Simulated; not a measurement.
# Run report: TiTc, single-point calculation

The run: single-point calculation of TiTc (Pm-3m, 2 atoms in the cell). Method and program: DFT, r2SCAN, plane waves, PAW, spin-polarised.

The structure derives from an entry of the Crystallography Open Database. Some settings of this run were made unusual or wrong on purpose. Figures and captions count atoms from 1; the log counts them from 0 in places.

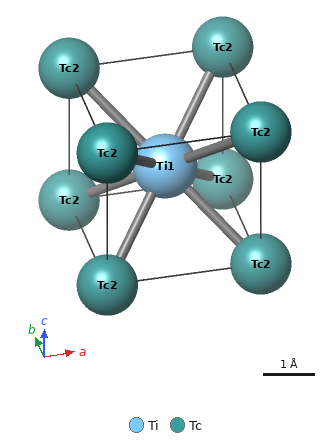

Fig. 1: The structure (ball-and-stick view of the cell of the calculation, seen at an oblique angle; atoms are numbered from 1 in the order of the input). An atom can appear more than once, as a periodic image.

## Input
```yaml
crystal:
  lattice:
    - [3.1099989316, 0.0, 0.0]
    - [0.0, 3.1099989316, 0.0]
    - [0.0, 0.0, 3.1099989316]
  atoms:
    - { symbol: Ti, position: [0.5, 0.5, 0.5] }
    - { symbol: Tc, position: [0.0, 0.0, 0.0] }
basis:
  ecutwfc: 600
  ecutrho_ratio: 5
kpoints:
  mp_grid: { grid: [12, 12, 12] }
hamiltonian:
  xc: r2scan
scf:
  occupations: { method: gaussian, width: 0.05 }
  max_iter: 75
output:
  forces: true
  stress: true
magnetization:
  spin_polarized: true
  initial_magnetization: 40
```

Machine: 4 threads of Intel Xeon @ 2.50GHz (Skylake/Cascade Lake), 32 GiB of memory available, shared host.

Run as:
```bash
dft run input.yaml --threads 4 --pin off --max-ram 9216MiB --backend cpu --events-out ev --progress --plain --runs-dir out
```

## What the program printed
```
Warning: where an SCF of this run starts from atoms to list the orders of its open shells, Ti (site 0, from 0) starts with 2.00 μB on its 3d shell, in the place of the 20.00 μB that the deck gives it: its open shells can hold no more by Hund's first rule. To start from spheres of the given moment, type scf.initial_density.shell_occupations: []
Warning: where an SCF of this run starts from atoms to list the orders of its open shells, Tc (site 1, from 0) starts with 5.00 μB on its 4d shell, in the place of the 20.00 μB that the deck gives it: its open shells can hold no more by Hund's first rule. To start from spheres of the given moment, type scf.initial_density.shell_occupations: []
Engine: dft, x86_64-unknown-linux-gnu
Pseudopotentials: kind: paw
Pseudopotential: Ti, paw, valence charge 12, recommended cutoff 500 eV (meta_gga), Ti.paw
Pseudopotential: Tc, paw, valence charge 15, recommended cutoff 500 eV (normal), Tc.paw
Functional definition: r2SCAN
  parameter k0 = 0.174
  parameter k1 = 0.065
  parameter a1 = 4.9479
  exchange = r2scan_x(k0 = k0, k1 = k1, a1 = a1)
  correlation = r2scan_c
Crystal: 2 atoms, lattice volume = 30.080 Å³
Basis set: ecut = 600 eV, 1021 PW (Γ), exchange–correlation on 120×120×120 points (64 copies of the dense FFT grid, shifted against one another)
Bands: 41, of which v1, the nominal top of the filled ones, is band 14 counted from 1 (13 counted from 0)
Symmetry: 48 space group operations
Space group: Pm-3m (ITA 221), of the structure as read, at distance tolerance 3.1e-5 Å
Magnetic group: BNS 221.92 (UNI 1594), of the structure as read, at distance tolerance 3.1e-5 Å
k-points: 84 of 1728
Non-local potential: Ti, projectors of the file, l = 0: 3, l = 1: 2, l = 2: 3, l = 3: 1
Non-local potential: Tc, projectors of the file, l = 0: 3, l = 1: 3, l = 2: 2, l = 3: 2
PAW form: soft (Blöchl's): semilocal exchange-correlation on the pseudo side does not see the compensation charge
PAW frozen core: Ti, regenerated for the run's functional (the file was generated under x = pbe(κ = 0.804, μ = 0.2195149727645171), c = pbe(β = 0.06672455060314922))
PAW frozen core: Tc, regenerated for the run's functional (the file was generated under x = pbe(κ = 0.804, μ = 0.2195149727645171), c = pbe(β = 0.06672455060314922))
PAW one-centre angular grid: Ti, 590 points (default); XC on 160 Gauss nodes
PAW one-centre angular grid: Tc, 590 points (default); XC on 160 Gauss nodes
Initial density: superposition of atomic densities (chi_scale 0.1, normalization cell)
Starting moments: Σ|m| = 40 μB on 2 of 2 sites
Initial wavefunctions: pseudopotential atomic-orbital guess
Functional: x = r2scan, c = r2scan; τ floored in thin density (d = 2e-4 eV/Å³)
SCF iter   1: F=—  HF=-7908.860399 eV  |F-HF|=—  |Δ(HF+E_count)|=         —  Δρ=1.12e-1 (↑1.12e-1 ↓8.17e-2)  dr2=1.33e0  dr2_τ=5.07e-1  dr2_m=2.41e0  M=3.371 μB ∫|m|=3.373 μB  β_m=0.58  ethr=3.10e-3  ⟨swp⟩=6.2  Hψ=33903  notcnv=0  defer=193
Mixer restart at iter 1: flushing history
preconditioner: auto → none  [metal: Δε(μ)=0.005 eV  Ē_g=24.951 eV  σ=0.050 eV  W_gap=0.06  n_scr=6 (ndim 8)  ℏωp=22.5 eV  f_vac=0.000  D(μ)=3.25/eV (n_scr^D=32)  sad-step TF]
SCF iter   2: F=—  HF=-7910.524704 eV  |F-HF|=—  |Δ(HF+E_count)|=    1.66e0  Δρ=7.85e-2 (↑7.85e-2 ↓5.67e-2)  dr2=9.13e-1  dr2_τ=4.86e-2  dr2_m=1.13e0  M=2.314 μB ∫|m|=2.379 μB  β_m=0.52  ethr=3.10e-3  ⟨swp⟩=2.0  Hψ=10815  notcnv=0  defer=2000  κ⁻¹=1.0e0(r=1)
SCF iter   3: F=—  HF=-7913.227071 eV  |F-HF|=—  |Δ(HF+E_count)|=    2.70e0  Δρ=2.20e-2 (↑2.20e-2 ↓1.54e-2)  dr2=9.39e-2  dr2_τ=5.79e-3  dr2_m=5.02e-2  M=0.928 μB ∫|m|=1.365 μB  β_m=0.95  ethr=3.10e-3  ⟨swp⟩=3.0  Hψ=11457  notcnv=0  defer=2000  κ⁻¹=1.1e-1(r=2)
SCF iter   4: F=—  HF=-7916.825487 eV  |F-HF|=—  |Δ(HF+E_count)|=         —  Δρ=6.05e-2 (↑5.79e-2 ↓6.05e-2)  dr2=6.59e-2  dr2_τ=2.83e-1  dr2_m=9.22e-1  M=-0.397 μB ∫|m|=0.400 μB  β_m=1.00  ethr=3.48e-4  ⟨swp⟩=2.6  Hψ=11625  notcnv=0  defer=1979
Mixer restart at iter 4: flushing history
SCF iter   5: F=—  HF=-7915.046191 eV  |F-HF|=—  |Δ(HF+E_count)|=    1.78e0  Δρ=1.83e-2 (↑1.41e-2 ↓1.83e-2)  dr2=2.80e-1  dr2_τ=1.56e-2  dr2_m=3.39e-2  M=-0.063 μB ∫|m|=0.132 μB  β_m=0.36  ethr=1.85e-4  ⟨swp⟩=3.0  Hψ=13423  notcnv=0  defer=1979
SCF iter   6: F=—  HF=-7915.046792 eV  |F-HF|=—  |Δ(HF+E_count)|=   6.01e-4  Δρ=9.09e-3 (↑9.09e-3 ↓6.81e-3)  dr2=4.90e-3  dr2_τ=3.05e-3  dr2_m=1.63e-2  M=-0.068 μB ∫|m|=0.106 μB  β_m=0.40  ethr=1.85e-4  ⟨swp⟩=3.4  Hψ=12905  notcnv=0  defer=1993  κ⁻¹=1.0e0(r=1)
SCF iter   7: F=—  HF=-7915.050335 eV  |F-HF|=—  |Δ(HF+E_count)|=   3.54e-3  Δρ=5.93e-3 (↑5.93e-3 ↓5.37e-3)  dr2=1.71e-3  dr2_τ=2.55e-4  dr2_m=8.35e-3  M=-0.044 μB ∫|m|=0.072 μB  β_m=0.38  ethr=1.82e-5  ⟨swp⟩=1.1  Hψ=7019  notcnv=0  defer=1993  κ⁻¹=1.9e-2(r=2)
SCF iter   8: F=—  HF=-7915.051980 eV  |F-HF|=—  |Δ(HF+E_count)|=   1.64e-3  Δρ=2.64e-3 (↑2.37e-3 ↓2.64e-3)  dr2=2.07e-4  dr2_τ=3.34e-5  dr2_m=1.67e-3  M=-0.016 μB ∫|m|=0.029 μB  β_m=0.32  ethr=6.32e-6  ⟨swp⟩=2.2  Hψ=8460  notcnv=0  defer=1993  κ⁻¹=4.6e-3(r=3)
SCF iter   9: F=—  HF=-7915.051615 eV  |F-HF|=—  |Δ(HF+E_count)|=   3.64e-4  Δρ=7.38e-4 (↑7.38e-4 ↓6.62e-4)  dr2=3.37e-5  dr2_τ=3.20e-6  dr2_m=1.22e-4  M=-0.001 μB ∫|m|=0.006 μB  β_m=0.36  ethr=7.65e-7  ⟨swp⟩=2.2  Hψ=8735  notcnv=0  defer=1993  κ⁻¹=3.6e-4(r=4)
SCF iter  10: F=—  HF=-7915.051390 eV  |F-HF|=—  |Δ(HF+E_count)|=   2.25e-4  Δρ=3.29e-4 (↑2.49e-4 ↓3.29e-4)  dr2=3.70e-6  dr2_τ=4.75e-7  dr2_m=2.23e-5  M=-0.000 μB ∫|m|=0.004 μB  β_m=0.30  ethr=1.25e-7  ⟨swp⟩=2.4  Hψ=9079  notcnv=0  defer=1993  κ⁻¹=1.2e-5(r=5)
SCF iter  11: F=—  HF=-7915.051367 eV  |F-HF|=—  |Δ(HF+E_count)|=   2.31e-5  Δρ=8.18e-5 (↑4.23e-5 ↓8.18e-5)  dr2=1.93e-6  dr2_τ=1.65e-7  dr2_m=7.56e-7  M=-0.001 μB ∫|m|=0.002 μB  β_m=0.69  ethr=1.37e-8  ⟨swp⟩=2.0  Hψ=9150  notcnv=0  defer=1993  κ⁻¹=2.2e-6(r=6)
SCF iter  12: F=—  HF=-7915.051368 eV  |F-HF|=—  |Δ(HF+E_count)|=   6.87e-7  Δρ=3.24e-5 (↑2.24e-5 ↓3.24e-5)  dr2=1.06e-7  dr2_τ=9.72e-9  dr2_m=1.53e-7  M=-0.001 μB ∫|m|=0.002 μB  β_m=0.71  ethr=7.13e-9  ⟨swp⟩=2.5  Hψ=8551  notcnv=0  defer=1993  κ⁻¹=4.5e-7(r=7)
SCF iter  13: F=—  HF=-7915.051368 eV  |F-HF|=—  |Δ(HF+E_count)|=   6.52e-7  Δρ=1.45e-5 (↑1.45e-5 ↓1.05e-5)  dr2=2.13e-7  dr2_τ=5.68e-9  dr2_m=1.31e-8  M=-0.000 μB ∫|m|=0.001 μB  β_m=0.39  ethr=3.91e-10  ⟨swp⟩=2.0  Hψ=9150  notcnv=0  defer=1993  κ⁻¹=3.7e-8(r=8)
SCF iter  14: F=—  HF=-7915.051369 eV  |F-HF|=—  |Δ(HF+E_count)|=   1.06e-7  Δρ=5.20e-6 (↑5.20e-6 ↓4.57e-6)  dr2=5.05e-9  dr2_τ=2.74e-10  dr2_m=4.06e-9  M=-0.000 μB ∫|m|=0.001 μB  β_m=0.30  ethr=3.91e-10  ⟨swp⟩=2.4  Hψ=8672  notcnv=0  defer=1993  κ⁻¹=4.2e-7(r=8)
SCF iter  15: F=—  HF=-7915.051369 eV  |F-HF|=—  |Δ(HF+E_count)|=   1.48e-8  Δρ=4.17e-6 (↑3.77e-6 ↓4.17e-6)  dr2=1.99e-9  dr2_τ=5.89e-10  dr2_m=3.54e-9  M=0.000 μB ∫|m|=0.000 μB  β_m=0.30  ethr=1.87e-11  ⟨swp⟩=2.8  Hψ=9049  notcnv=0  defer=1993  κ⁻¹=2.1e-7(r=8)
SCF iter  16: F=—  HF=-7915.051369 eV  |F-HF|=—  |Δ(HF+E_count)|=   1.78e-8  Δρ=1.87e-6 (↑1.87e-6 ↓8.95e-7)  dr2=1.71e-9  dr2_τ=1.02e-10  dr2_m=3.73e-10  M=0.000 μB ∫|m|=0.000 μB  β_m=0.30  ethr=7.37e-12  ⟨swp⟩=2.0  Hψ=9152  notcnv=0  defer=1993  κ⁻¹=1.1e-7(r=8)
SCF iter  17: F=—  HF=-7915.051369 eV  |F-HF|=—  |Δ(HF+E_count)|=  3.39e-10  Δρ=8.99e-7 (↑8.99e-7 ↓8.50e-7)  dr2=2.16e-11  dr2_τ=2.24e-11  dr2_m=2.02e-10  M=0.000 μB ∫|m|=0.000 μB  β_m=0.66  ethr=6.34e-12  ⟨swp⟩=1.4  Hψ=7701  notcnv=0  defer=1993  κ⁻¹=1.7e-7(r=8)
SCF iter  18: F=-7915.051369 eV  HF=-7915.051369 eV  |F-HF|=5.64e-11  |Δ(HF+E_count)|=  5.56e-10  Δρ=4.90e-7 (↑4.90e-7 ↓2.66e-7)  dr2=1.64e-10  dr2_τ=5.13e-12  dr2_m=2.13e-11  M=-0.000 μB ∫|m|=0.000 μB  ethr=1.00e-12  ⟨swp⟩=1.0  Hψ=16710  notcnv=0
SCF 1 converged in 18 iterations: F = -7915.051369 eV  dr2 = 1.64e-10
  greatest PAW one-centre occupation: 1.000 electrons in one spin orbital (limit 2), on the Ti atom at site 0 (counted from 0), in its partial waves of l = 1
```

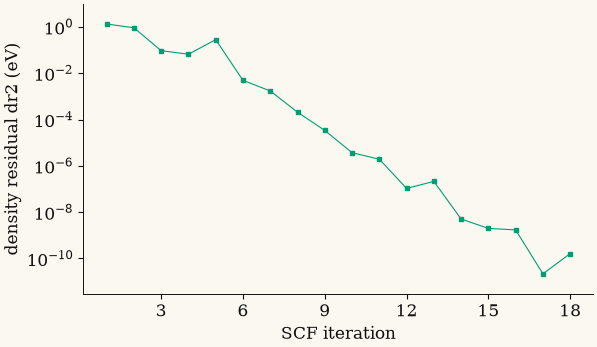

Fig. 2: Convergence of the self-consistent field: density residual dr2 against the SCF iteration. The residual falls unevenly and jumps up by a factor of two or more 3 times on the way down.

```
WARN: the starting moments were not kept: the SCF closed with an absolute magnetisation of 5.3e-5 μB, where they sum to 40 μB in size (2 sites). That is at most 0.1 of that sum. Measured as dr2_m measures the in/out step, that magnetisation stands 4.7e-10 eV from none, at or under the dr2_threshold of 1.0e-7 eV: it is no larger than a step whose dr2_m would equal this threshold. The system may hold no moment; this SCF shows only that its start led to no more than that. To try another start: raise the starting moments (crystal.atoms[].spin, magnetization.per_species, magnetization.initial_magnetization, or on a non-collinear deck that types none of these the spinor_matrix: blocks that start its atoms; where the total moment is fixed, keep their sum and leave initial_magnetization as it is; typed ones take the place of any that the run laid by itself, positive ones on a crystal's lanthanoids without a Hubbard term where scf.initial_density.shell_occupations: [] is typed) or, if the notice of its spin-set hold's release reads "site moments contracting" or "site moments show no strong build", lengthen the hold (scf.mixing.spin_hold: { on: { confirm: 4 } }). Each may lead to a state that holds a moment. A second SCF, from the converged charge density, with the starting moments and any scf.initial_density.shell_occupations laid on it anew, would have followed, and was not run: the deck does not ask for one (magnetization.retry_lost_moments is false, the default). To let it run, set magnetization.retry_lost_moments: true and run the deck again, where that key's refused combinations let it; where memory then withholds it, that run's warning says so.
this state was not tested for a lower state beside it, because the mixer in use, unlike msr1, does not test its closes by its own steps (another_mixer; see scf.mixing.algorithm and scf.lower_state_search)
SCF converged after 18 iterations
Magnetization: -0.0000 μB (13.5000 up, 13.5000 down)
Absolute magnetization: 0.0001 μB (∫|ρ↑−ρ↓|, with the PAW one-centre terms)
Spin contamination: 0.0000 ħ² per cell (⟨S²⟩ above its minimum at these occupations)
Per-site moments (μB) at R_I (Å): [(-1.8825537554801663e-5, 1.111001958209576), (2.263248792769196e-5, 1.111001958209576)]
Free energy (F): -7915.051369 eV
Harris-Foulkes:  -7915.051369 eV  (|F-HF|=5.64e-11)
Internal energy: -7915.049276 eV  (E = F + TS)
E sigma→0 (E₀):  -7915.050322 eV
Entropy (-TS):   -0.002093 eV (-1.046 meV/atom)
Fermi energy:    17.925321 eV
--- Per-component energies (eV) ---
  E_band       = -231.013651
  E_kinetic    = 898.190526
  E_local      = -1977.140740  (includes V_loc(G=0)·N_el)
  E_nonlocal   = 290.516553
  E_hartree    = 645.158896
  E_xc         = -328.293350
  E_vxc        = -466.419087  (∫ρ·V_xc dr)
  E_paw        = -4350.856660  (= ΣΔE_a)
  E_vpaw       = -298.289869  (= ΣTr[D̂ρ^β])
  E_aug_tail   = -0.000003  (compensation charges beyond the density's cutoff)
  E_vtau       = 31.811059  (kinetic-family band-sum trace: ∫τ·v_τ [+ j·A + Jᵃ·Aᵃ] dr)
  E_ewald      = -3092.127499
  E_core_change = -0.496999  (= ΣΔE_core)
  E_smearing   = -0.002093  (= −TS)
  E_closure    = 0.000000  (closes the sum)
  Σ components = -7915.051369   (vs F -7915.051369, Δ=0.00e0)
--- Forces (eV/Å), atoms counted from 1 ---
  atom   1  Ti     0.00000000    -0.00000000    -0.00000000
  atom   2  Tc    -0.00000000     0.00000000    -0.00000000
  max |Σ_I F_I| component: 4.47e-30 eV/Å
--- Stress (GPa, compression-positive) ---
       -3.711743      -0.000000       0.000000
        0.000000      -3.711743       0.000000
        0.000000       0.000000      -3.711743
  P = ⅓ Tr σ = -3.7117 GPa (-37.117 kbar)
```

## Outcome

```csv
quantity,value
outcome,converged
space group (tolerance 0.01 Å),Pm-3m (221)
electrons treated,27
free energy,−7915.0514 eV
Fermi energy,17.925 eV
net moment of the cell,0.00 μB
integrated absolute moment,0.00 μB
pressure,−3.71 GPa
largest force (length of the vector),under 0.001 eV/Å
wall time,17 s (CPU time 60 s)
peak memory,0.72 GiB
```

This input holds a deliberate fault: an impossible spin (`magnetization`). It did no harm here: the run converged to the energy of the sound run within 1 meV per atom. Warnings of the run: some starting moments were not kept; the state was not tested for a lower one.
